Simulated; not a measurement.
**CoPtO2: one candidate structure**

Aim: relax CoPtO2 from this start, structure listed in a database for this formula (P1, No. 1), and see where it ends.

Program: an electronic-structure code. Level of theory: DFT PBE, scalar-relativistic, plane waves, PAW. These are calculated values, not measurements.

### Step 1. The system as given

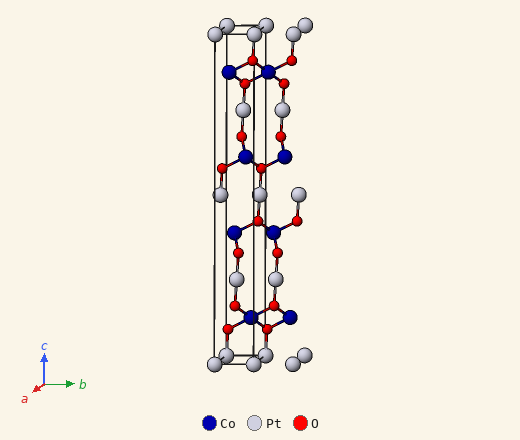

Start, viewed slightly off an axis; cobalt blue, platinum light grey, oxygen red. 1×2×1 cells are drawn. Atoms on the faces are drawn again on the opposite ones.

Cell or atoms stand a little off a more symmetric structure (R-3m at a tolerance of 0.3 Å), so results at this geometry aren't those of that ideal crystal.

As a file:

```
Co Pt O
1.0
     2.91213    0.00000    0.00000
    -1.44915    2.53612    0.00000
    -0.15096   -1.40462   24.57409
Co Pt O
4 4 8
Direct
  0.37295 0.74680 0.12480
  0.62854 0.25355 0.87513
  0.87618 0.75306 0.62497
  0.12078 0.24493 0.37509
  0.01222 0.01163 0.99997
  0.25282 0.50389 0.75006
  0.49933 0.99938 0.49997
  0.73663 0.48622 0.25001
  0.76809 0.54100 0.33096
  0.03622 0.05823 0.08067
  0.27733 0.55096 0.83101
  0.52410 0.04872 0.58079
  0.98106 0.95781 0.91919
  0.22845 0.45717 0.66916
  0.47392 0.94968 0.41917
  0.71137 0.43697 0.16905
```

### Step 2. A first look at the start

The input, input.yaml:

```yaml
crystal:
  lattice:
    - [2.9121255169, 0.0, 0.0]
    - [-1.4491452105, 2.5361182384, 0.0]
    - [-0.1509607032, -1.4046211082, 24.5740906751]
  atoms:
    - { symbol: Co, position: [0.372955, 0.746801, 0.124797], spin: 3.0 }
    - { symbol: Co, position: [0.628536, 0.253555, 0.875132], spin: 3.0 }
    - { symbol: Co, position: [0.876183, 0.753055, 0.62497], spin: 3.0 }
    - { symbol: Co, position: [0.12078, 0.244931, 0.375092], spin: 3.0 }
    - { symbol: Pt, position: [0.012225, 0.011626, 0.999969] }
    - { symbol: Pt, position: [0.25282, 0.503891, 0.75006] }
    - { symbol: Pt, position: [0.499331, 0.999383, 0.499967] }
    - { symbol: Pt, position: [0.736627, 0.48622, 0.250011] }
    - { symbol: O, position: [0.768085, 0.540998, 0.33096] }
    - { symbol: O, position: [0.03622, 0.058231, 0.080666] }
    - { symbol: O, position: [0.277334, 0.550958, 0.831008] }
    - { symbol: O, position: [0.524097, 0.048717, 0.580788] }
    - { symbol: O, position: [0.981063, 0.957807, 0.919193] }
    - { symbol: O, position: [0.228455, 0.457174, 0.669162] }
    - { symbol: O, position: [0.473925, 0.949681, 0.419172] }
    - { symbol: O, position: [0.711366, 0.43697, 0.169052] }
basis:
  ecutwfc: 420
kpoints:
  mp_grid: { grid: [8, 8, 1] }
hamiltonian:
  xc: pbe
scf:
  occupations: { method: gaussian, width: 0.1 }
  lower_state_search: "off"
output:
  forces: true
  stress: true
  eigenvalues: true
  populations: true
magnetization:
  spin_polarized: true
```

On the command line:

```sh
> dft run input.yaml --threads 4 --pin off --max-ram 10240MiB --backend cpu --events-out ev --progress --plain --runs-dir out
```

The program printed, shortened:

```text
[...]
SCF converged after 70 iterations
Magnetization: -0.0000 μB (94.0000 up, 94.0000 down)
Absolute magnetization: 0.0002 μB (∫|ρ↑−ρ↓|, with the PAW one-centre terms)
Spin contamination: 0.0000 ħ² per cell (⟨S²⟩ above its minimum at these occupations)
[...]
Free energy (F): -75128.351586 eV
[...]
E sigma→0 (E₀):  -75128.336994 eV
Entropy (-TS):   -0.029183 eV (-1.824 meV/atom)
Fermi energy:    13.964937 eV
[...]
--- Forces (eV/Å), atoms counted from 1 ---
  atom   1  Co     0.02047388     0.02472125     0.04386777
  atom   2  Co     0.00360310     0.01998853    -0.02708957
  atom   3  Co     0.00528283    -0.00084791     0.00797447
[...]
        0.693743      -1.340422     -14.473416
  P = ⅓ Tr σ = -14.8982 GPa (-148.982 kbar)
--- Band table (eV; the first three rows and the last of 68) ---
[...]
--- Löwdin populations: 16 sites ---
  site symbol       q [e]    m [muB]
     0     Co     15.9580     0.0000
     1     Co     15.9576     0.0000
     2     Co     15.9579    -0.0000
     3     Co     15.9576     0.0000
     4     Pt     17.5010     0.0000
     5     Pt     17.5017    -0.0000
     6     Pt     17.5012    -0.0000
     7     Pt     17.5017    -0.0000
     8      O      6.6708    -0.0000
     9      O      6.6704    -0.0000
    10      O      6.6710    -0.0000
    11      O      6.6709     0.0000
    12      O      6.6707    -0.0000
    13      O      6.6708     0.0000
    14      O      6.6705    -0.0000
    15      O      6.6713    -0.0000
  spilling = 0.004238 (of n_electrons = 188.000000)
```

Wall time 3.6 min (4 threads of AMD EPYC 7R43 (Zen 3), shared host); peak memory 1.4 GiB.

By site:

```csv
atom,Löwdin electrons
Co1,15.96
Co2,15.96
Co3,15.96
Co4,15.96
Pt5,17.50
Pt6,17.50
Pt7,17.50
Pt8,17.50
O9,6.67
O10,6.67
O11,6.67
O12,6.67
O13,6.67
O14,6.67
O15,6.67
O16,6.67
```

The Löwdin counts miss 0.80 of the 188 electrons, which the atomic orbitals do not span, so they are no charges.

Read-out: pressure -14.9 GPa, largest force 1.89 eV/Å, gap on this mesh none (metal). With stress or forces this large, a rough relaxation on a coarse mesh goes ahead of the careful one.

### Step 3. Coarse relaxation

Changes to input.yaml since step 2:

```diff
@@ -6,6 +6,6 @@
   atoms:
-    - { symbol: Co, position: [0.372955, 0.746801, 0.124797], spin: 3.0 }
-    - { symbol: Co, position: [0.628536, 0.253555, 0.875132], spin: 3.0 }
-    - { symbol: Co, position: [0.876183, 0.753055, 0.62497], spin: 3.0 }
-    - { symbol: Co, position: [0.12078, 0.244931, 0.375092], spin: 3.0 }
+    - { symbol: Co, position: [0.372955, 0.746801, 0.124797] }
+    - { symbol: Co, position: [0.628536, 0.253555, 0.875132] }
+    - { symbol: Co, position: [0.876183, 0.753055, 0.62497] }
+    - { symbol: Co, position: [0.12078, 0.244931, 0.375092] }
     - { symbol: Pt, position: [0.012225, 0.011626, 0.999969] }
@@ -25,3 +25,3 @@
 kpoints:
-  mp_grid: { grid: [8, 8, 1] }
+  mp_grid: { grid: [6, 6, 1] }
 hamiltonian:
@@ -35,4 +35,6 @@
   eigenvalues: true
-  populations: true
-magnetization:
-  spin_polarized: true
+relax:
+  adjacent_minimum: "off"
+  f_tol: 0.04
+  max_steps: 70
+  cell: { stress_tol: 0.4 }
```

On the command line:

```sh
> dft run input.yaml --threads 4 --pin off --max-ram 10240MiB --backend cpu --events-out ev --progress --plain --runs-dir out
```

The program printed:

```text
Warning: RAYON_NUM_THREADS=4 ignored (pool sized by the plan → 4); use --threads N
Engine: dft, x86_64-unknown-linux-gnu
Pseudopotentials: kind: paw
Pseudopotential: Co, paw, valence charge 17, recommended cutoff 420 eV (normal), Co.paw
Pseudopotential: Pt, paw, valence charge 18, recommended cutoff 420 eV (normal), Pt.paw
Pseudopotential: O, paw, valence charge 6, recommended cutoff 420 eV (normal), O.paw
Functional definition: PBE
  parameter kappa = 0.804
  parameter beta = 0.06672455060314922
  exchange = pbe_x(kappa = kappa, mu = beta*pi^2/3)
  correlation = pbe_c(beta = beta)
Crystal: 16 atoms, lattice volume = 181.492 Å³
Basis set: ecut = 420 eV, 3515 PW (Γ), exchange–correlation on 40×40×360 points (8 copies of the dense FFT grid, shifted against one another)
Bands: 113, of which v1, the nominal top of the filled ones, is band 94 counted from 1 (93 counted from 0)
Symmetry: 1 space group operations
Space group: P1 (ITA 1), of the structure as read, at distance tolerance 5.7e-5 Å
k-points: 20 of 36 (time reversal used)
Non-local potential: Co, projectors of the file, l = 0: 3, l = 1: 2, l = 2: 3, l = 3: 1
Non-local potential: Pt, projectors of the file, l = 0: 3, l = 1: 2, l = 2: 2, l = 3: 1
Non-local potential: O, projectors of the file, l = 0: 2, l = 1: 2, l = 2: 1
PAW form: soft (Blöchl's): semilocal exchange-correlation on the pseudo side does not see the compensation charge
PAW one-centre angular grid: Co, 590 points (default); XC on 64 Gauss nodes
PAW one-centre angular grid: Pt, 590 points (default); XC on 64 Gauss nodes
PAW one-centre angular grid: O, 110 points (default); XC on 64 Gauss nodes
Initial density: superposition of atomic densities (neutral atoms: chi_scale 0, normalization atom), corrected by the library's trained network
Initial wavefunctions: pseudopotential atomic-orbital guess
Functional: x = pbe(κ = 0.804, μ = 0.2195149727645171), c = pbe(β = 0.06672455060314922)
SCF iter   1: F=—  HF=-75128.776175 eV  |F-HF|=—  |Δ(HF+E_count)|=         —  Δρ=1.34e-2  dr2=4.87e-1  ethr=1.77e-3  ⟨swp⟩=5.7  Hψ=7805  notcnv=0  defer=31
preconditioner: auto → Kerker (q_TF=auto, 2.744 Å⁻¹)  [metal: Δε(μ)=0.001 eV  Ē_g=9.069 eV  σ=0.100 eV  W_gap=0.01  n_scr=76 (ndim 8)  ℏωp=30.7 eV  f_vac=0.008  D(μ)=5.49/eV (n_scr^D=18)]
SCF iter   2: F=—  HF=-75128.759374 eV  |F-HF|=—  |Δ(HF+E_count)|=   1.68e-2  Δρ=6.28e-3  dr2=1.55e-1  ethr=2.59e-4  ⟨swp⟩=1.0  Hψ=2600  notcnv=0  defer=47
SCF iter   3: F=—  HF=-75128.750914 eV  |F-HF|=—  |Δ(HF+E_count)|=   8.46e-3  Δρ=1.68e-3  dr2=2.19e-2  ethr=8.23e-5  ⟨swp⟩=1.1  Hψ=2067  notcnv=0  defer=47
SCF iter   4: F=—  HF=-75128.749094 eV  |F-HF|=—  |Δ(HF+E_count)|=   1.82e-3  Δρ=6.36e-4  dr2=2.92e-3  ethr=1.17e-5  ⟨swp⟩=1.2  Hψ=2093  notcnv=0  defer=47
SCF iter   5: F=—  HF=-75128.748508 eV  |F-HF|=—  |Δ(HF+E_count)|=   5.86e-4  Δρ=2.73e-4  dr2=2.13e-4  ethr=1.55e-6  ⟨swp⟩=2.1  Hψ=2982  notcnv=0  defer=47
SCF iter   6: F=—  HF=-75128.748470 eV  |F-HF|=—  |Δ(HF+E_count)|=   3.80e-5  Δρ=1.75e-4  dr2=6.78e-5  ethr=1.14e-7  ⟨swp⟩=2.1  Hψ=3204  notcnv=0  defer=47
SCF iter   7: F=—  HF=-75128.748953 eV  |F-HF|=—  |Δ(HF+E_count)|=   4.83e-4  Δρ=6.69e-5  dr2=6.66e-6  ethr=3.61e-8  ⟨swp⟩=1.5  Hψ=2359  notcnv=0  defer=47
SCF iter   8: F=—  HF=-75128.748952 eV  |F-HF|=—  |Δ(HF+E_count)|=   1.00e-6  Δρ=1.56e-5  dr2=1.18e-6  ethr=3.54e-9  ⟨swp⟩=2.0  Hψ=3022  notcnv=0  defer=47
SCF iter   9: F=—  HF=-75128.748952 eV  |F-HF|=—  |Δ(HF+E_count)|=   4.16e-8  Δρ=6.08e-6  dr2=7.10e-7  ethr=6.26e-10  ⟨swp⟩=1.1  Hψ=2072  notcnv=0  defer=47
SCF iter  10: F=—  HF=-75128.748952 eV  |F-HF|=—  |Δ(HF+E_count)|=   3.17e-9  Δρ=4.05e-6  dr2=2.92e-7  ethr=3.78e-10  ⟨swp⟩=1.0  Hψ=2065  notcnv=0  defer=47
SCF iter  11: F=—  HF=-75128.748952 eV  |F-HF|=—  |Δ(HF+E_count)|=   4.60e-9  Δρ=3.36e-6  dr2=1.51e-7  ethr=1.56e-10  ⟨swp⟩=1.0  Hψ=2065  notcnv=0  defer=47
SCF iter  12: F=-75128.748952 eV  HF=-75128.748952 eV  |F-HF|=4.20e-8  |Δ(HF+E_count)|=   3.22e-9  Δρ=2.18e-6  dr2=4.54e-8  ethr=5.32e-11  ⟨swp⟩=8.9  Hψ=7476  notcnv=0
SCF 1 converged in 12 iterations: F = -75128.748952 eV  dr2 = 4.54e-8
relax step   1: F+E_penalty+E_count = -75128.74895233 eV  Δ(F+E_penalty+E_count) = +0.000e0 eV  max|allowed force component| = 1.832e0 eV/Å  Δτ_max = 0.0000 Å  P = -15.305 GPa  Ω = 181.492 Å³  (12 SCF iters, dr2 threshold 1.00e-7 eV, accepted)
[... from here on, the SCF cycles and remarks between the steps are left out ...]
relax step   2: F+E_penalty+E_count = -75129.79004130 eV  Δ(F+E_penalty+E_count) = -1.041e0 eV  max|allowed force component| = 1.227e0 eV/Å  Δτ_max = 0.0379 Å  P = -6.741 GPa  Ω = 173.130 Å³  energy of the carried Pulay correction = +3.227e-2 eV  (7 SCF iters, dr2 threshold 1.60e-6 eV, accepted)
relax step   3: F+E_penalty+E_count = -75130.16666550 eV  Δ(F+E_penalty+E_count) = -3.766e-1 eV  max|allowed force component| = 5.236e-3 eV/Å  Δτ_max = 0.0538 Å  P = -0.914 GPa  Ω = 168.781 Å³  energy of the carried Pulay correction = +4.966e-2 eV  (7 SCF iters, dr2 threshold 1.60e-6 eV, accepted)
relax step   4: F+E_penalty+E_count = -75130.17087568 eV  Δ(F+E_penalty+E_count) = -4.210e-3 eV  max|allowed force component| = 5.302e-3 eV/Å  Δτ_max = 0.0027 Å  P = -0.038 GPa  Ω = 168.191 Å³  energy of the carried Pulay correction = +5.205e-2 eV  (6 SCF iters, dr2 threshold 1.60e-6 eV, accepted)
relax step   5: F+E_penalty+E_count = -75130.13407589 eV  Δ(F+E_penalty+E_count) = +3.680e-2 eV  max|allowed force component| = 6.356e-3 eV/Å  Δτ_max = 0.0000 Å  P = -0.372 GPa  Ω = 168.191 Å³  stress off target by 4.07e-1 GPa  SCF on the basis re-selected at this cell (its energy is not comparable with the rows above)  (6 SCF iters)
relax step   6: F+E_penalty+E_count = -75130.13559963 eV  Δ(F+E_penalty+E_count) = -1.524e-3 eV  max|allowed force component| = 2.496e-4 eV/Å  Δτ_max = 0.0011 Å  P = -0.000 GPa  Ω = 167.915 Å³  energy of the carried Pulay correction = +1.171e-3 eV  (6 SCF iters, dr2 threshold 4.14e-7 eV, accepted)
relax step   7: F+E_penalty+E_count = -75130.13432950 eV  Δ(F+E_penalty+E_count) = +1.270e-3 eV  max|allowed force component| = 1.966e-4 eV/Å  Δτ_max = 0.0000 Å  P = -0.008 GPa  Ω = 167.915 Å³  stress off target by 1.83e-2 GPa  SCF on the basis re-selected at this cell (its energy is not comparable with the rows above)  (6 SCF iters)
basis re-selected at this cell: Δ(F+E_penalty+E_count) = +1.270e-3 eV, ΔP = -0.008 GPa vs the last step (what re-selecting the basis moved, of the pressure what is left beyond the Pulay correction that the steps carried, after the strain that the cell walked since its last selection, with what the two solves' SCF thresholds leave and, on support functions, any second-order correction that the steps lacked; it is no measure of the basis error at this ecutwfc). This SCF's stress stands 1.83e-2 GPa from its target on what of the cell is left free (relax.cell.stress_tol is 4.00e-1 GPa) and its largest allowed force component is 1.97e-4 eV/Å (relax.f_tol is 4.00e-2 eV/Å): within both
SCF converged after 6 iterations
Free energy (F): -75130.134329 eV
Harris-Foulkes:  -75130.134329 eV  (|F-HF|=0.00e0)
Internal energy: -75130.115131 eV  (E = F + TS)
E sigma→0 (E₀):  -75130.124730 eV
Entropy (-TS):   -0.019198 eV (-1.200 meV/atom)
Fermi energy:    16.080630 eV
--- Per-component energies (eV) ---
  E_band       = -1976.782654
  E_kinetic    = 5745.047531
  E_local      = -22991.310474  (includes V_loc(G=0)·N_el)
  E_nonlocal   = 3007.296389
  E_hartree    = 9203.954935
  E_xc         = -2263.313635
  E_vxc        = -2772.577283  (∫ρ·V_xc dr)
  E_paw        = -45131.515066  (= ΣΔE_a)
  E_vpaw       = -3373.168712  (= ΣTr[D̂ρ^β])
  E_aug_tail   = 0.020086  (compensation charges beyond the density's cutoff)
  E_ewald      = -22700.294897
  E_smearing   = -0.019198  (= −TS)
  E_closure    = 0.000000  (closes the sum)
  Σ components = -75130.134329   (vs F -75130.134329, Δ=0.00e0)
--- Forces (eV/Å), atoms counted from 1 ---
  atom   1  Co    -0.00001280    -0.00002736    -0.00001790
  atom   2  Co    -0.00005257    -0.00010054     0.00001404
  atom   3  Co    -0.00000935    -0.00000329    -0.00000761
  atom   4  Co     0.00003935     0.00005409     0.00000954
  atom   5  Pt    -0.00004215    -0.00007664     0.00000134
  atom   6  Pt     0.00000115     0.00001633    -0.00000423
  atom   7  Pt    -0.00000473    -0.00000017     0.00000546
  atom   8  Pt     0.00004560     0.00005321    -0.00000354
  atom   9  O      0.00001006    -0.00006381     0.00019657
  atom  10  O      0.00007316     0.00003017     0.00019171
  atom  11  O      0.00003825    -0.00005135     0.00019121
  atom  12  O      0.00003691    -0.00006223     0.00018708
  atom  13  O     -0.00000575     0.00010301    -0.00019167
  atom  14  O     -0.00002884     0.00003624    -0.00018893
  atom  15  O     -0.00002958     0.00006257    -0.00019381
  atom  16  O     -0.00005871     0.00002977    -0.00018927
  max |Σ_I F_I| component: 1.04e-8 eV/Å
--- Stress (GPa, compression-positive) ---
       -0.012706      -0.001304      -0.001892
       -0.001304      -0.017549       0.003564
       -0.001892       0.003564       0.007063
  P = ⅓ Tr σ = -0.0077 GPa (-0.077 kbar)
--- Band table (eV; the first three rows and the last of 20) ---
  k-point 0: bands = ["-82.5658", "-82.5658", "-82.5658", "-82.5658", "-79.6168", "-79.6168", "-79.6168", "-79.6167", "-42.9034", "-42.9034", "-42.9034", "-42.9034", "-42.9028", "-42.9028", "-42.9028", "-42.9028", "-42.8631", "-42.8631", "-42.8631", "-42.8631", "-37.1857", "-37.1857", "-37.1857", "-37.1857", "-36.4516", "-36.4516", "-36.4515", "-36.4515", "-36.4514", "-36.4514", "-36.4514", "-36.4514", "-5.4073", "-5.3011", "-5.3011", "-5.1692", "-3.9091", "-3.7109", "-3.7109", "-3.5360", "6.5588", "7.1134", "7.1134", "8.1657", "8.8903", "9.2016", "9.2016", "9.2186", "9.5793", "9.6265", "9.6268", "9.6929", "9.6929", "9.6932", "9.6932", "9.7677", "9.7679", "10.6056", "10.6056", "11.5527", "12.0819", "12.0825", "12.3748", "12.3748", "12.3753", "12.3753", "12.7535", "12.7540", "12.9990", "13.0011", "13.0036", "13.0036", "13.0057", "13.0057", "13.0082", "13.0102", "14.1580", "14.1589", "14.2329", "14.2329", "14.2337", "14.2337", "14.2410", "14.2418", "14.4781", "14.4782", "14.5835", "14.8882", "14.8882", "14.8884", "14.8884", "14.9656", "14.9656", "15.1902", "15.3177", "15.3180", "17.4477", "17.4481", "17.6819", "17.6819", "17.6822", "17.6822", "17.8697", "17.8701", "18.7495", "19.1068", "19.1068", "20.0092", "20.4968", "21.3578", "21.3578", "21.5426", "24.5731"]
[... 3 lines left out ...]
--- Relaxed structure (5 steps of the walk, 5 accepted, 2 SCFs on fresh bases) ---
  F+E_penalty+E_count = -75130.13432950 eV   max|allowed force component| = 1.966e-4 eV/Å   (the final SCF, on the basis selected at the relaxed cell)
  cell:  # Å, volume = 167.9155 Å³
    - [2.8517052498327975, -0.003853273060951628, 0.00859564130581374]
    - [-1.4224343479019632, 2.4718904290339627, -0.018708567008634207]
    - [-0.0734353553979938, -1.5076198901528606, 23.847944597267215]
  atoms:
    - { symbol: Co, position: [0.37499619082069685, 0.7499934171452778, 0.12499998591466695] }
    - { symbol: Co, position: [0.625025508553991, 0.25002685386853735, 0.8749999063417582] }
    - { symbol: Co, position: [0.875004486593551, 0.7500066674200137, 0.624999952830216] }
    - { symbol: Co, position: [0.12497516033154224, 0.24997345240184662, 0.37499990717846815] }
    - { symbol: Pt, position: [1.3729940986861866e-5, 1.3026654493542011e-5, 0.999999942306743] }
    - { symbol: Pt, position: [0.2500138843113152, 0.5000153244949593, 0.7499999386965377] }
    - { symbol: Pt, position: [0.49999024169205675, 0.9999902771194138, 0.49999992308056757] }
    - { symbol: Pt, position: [0.749982299787709, 0.4999806230747801, 0.24999994671806522] }
    - { symbol: O, position: [0.7780501521811225, 0.556118202983874, 0.3341999792952324] }
    - { symbol: O, position: [0.02807041861328417, 0.05613775831503757, 0.08420002417411046] }
    - { symbol: O, position: [0.27809778173375577, 0.5561691810104575, 0.8341999842953325] }
    - { symbol: O, position: [0.5280768741953776, 0.05614897840417338, 0.5842000072597064] }
    - { symbol: O, position: [0.9719494545863565, 0.9438805129564989, 0.915799863400695] }
    - { symbol: O, position: [0.22193157874814484, 0.4438638824284233, 0.6657998797077354] }
    - { symbol: O, position: [0.47190286902826073, 0.9438312895417185, 0.41579985839061] }
    - { symbol: O, position: [0.7219213688818494, 0.4438485521804962, 0.16579990040955603] }
```

Wall time 87 s (4 threads of AMD EPYC 7R43 (Zen 3), shared host); peak memory 0.95 GiB.

The steps of the relaxation:

| step | E - E(step 1) (eV/cell) | largest force component (eV/Å) | pressure (GPa) | volume (Å³) |
| --- | --- | --- | --- | --- |
| 1 | 0.0000 | 1.8318 | -15.31 | 181.49 |
| 2 | -1.0411 | 1.2271 | -6.74 | 173.13 |
| 3 | -1.4177 | 0.0052 | -0.91 | 168.78 |
| 4 | -1.4219 | 0.0053 | -0.04 | 168.19 |
| 5 | -1.3851 | 0.0064 | -0.37 | 168.19 |
| 6 | -1.3866 | 0.0003 | 0.00 | 167.92 |
| 7 | -1.3854 | 0.0002 | -0.01 | 167.92 |

Step 1 is the start. Steps 5, 7 each repeat the geometry before them on a plane-wave basis chosen anew, so the energy can jump there without any move.

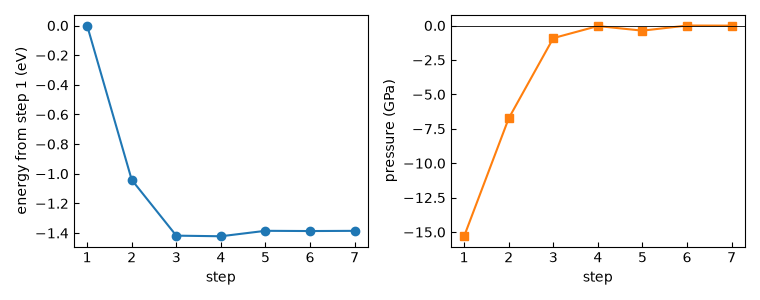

Energy and pressure along the relaxation.

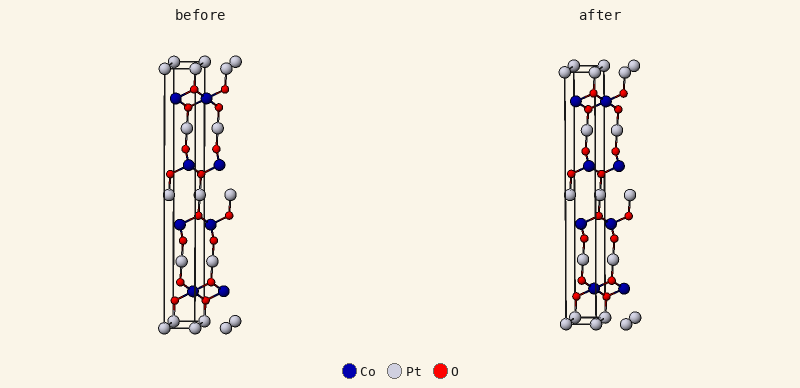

The structure before (left) and after (right) the relaxation, drawn at the same scale.

|  | before | after | change |
| --- | --- | --- | --- |
| a (Å) | 2.912 | 2.852 | -2.1 % |
| b (Å) | 2.921 | 2.852 | -2.4 % |
| c (Å) | 24.615 | 23.896 | -2.9 % |
| α (°) | 92.67 | 93.42 | +0.8 % |
| β (°) | 90.35 | 90.00 | -0.4 % |
| γ (°) | 119.74 | 120.00 | +0.2 % |
| volume (Å³/atom) | 11.34 | 10.49 | -7.5 % |
| shortest distance (Å) | 1.982 | 1.912 | -3.5 % |
| space group (0.01 Å) | P1 | R-3m | changed |

(Part 1 of 3 ends here.)
